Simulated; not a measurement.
# Ga₂CoS₄: contact shifts fall as the crystal warms

Ga₂CoS₄ in the tetragonal space group I4̄. Each Co ion has spin 3/2; the little of its spin density that sits at the other nuclei shifts their NMR lines. That density was computed with PBEsol (U = 3.3 eV on Co), relaxed atoms and all moments parallel, and scaled down to the polarisation that a field gives above the ordering temperature, as S(S + 1)/(T − θ), with θ set to zero, which leaves the size of the shifts rough.

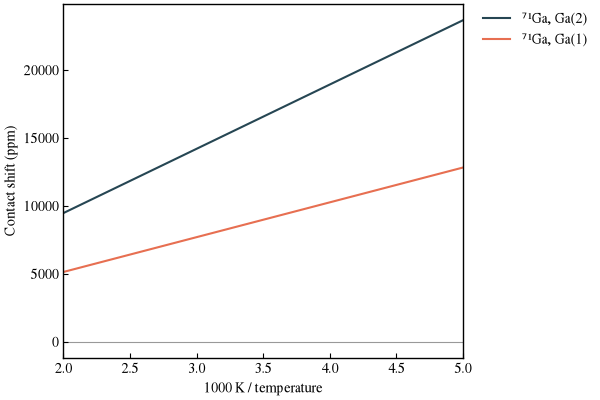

Of the nuclei drawn, Ga(2) shifts most, from 21500 ppm at 220 K to 9860 ppm at 480 K. Nearest Co atoms: four at 3.74 Å from Ga(2); four at 3.73 Å from Ga(1). With θ = 0 the plot gives straight lines through the origin (Curie's law). Where the moments couple, real lines miss it. S is not drawn. A line that moves so with temperature is how one tells a paramagnetic shift from an ordinary chemical shift, which hardly moves. Orbital shifts and those from an anisotropic g aren't included. The moment is taken as spin alone, though Co in this state can carry an orbital part. Whether Ga₂CoS₄ takes this structure at room conditions isn't tested here.

Measured cost: 77 s on 4 threads of Arm Neoverse V2, shared host (SCF and fields at the nuclei, PBEsol+U, spin-polarised, Ga2CoS4, 14 atoms, k-mesh 3×5×5, cutoff 420 eV).
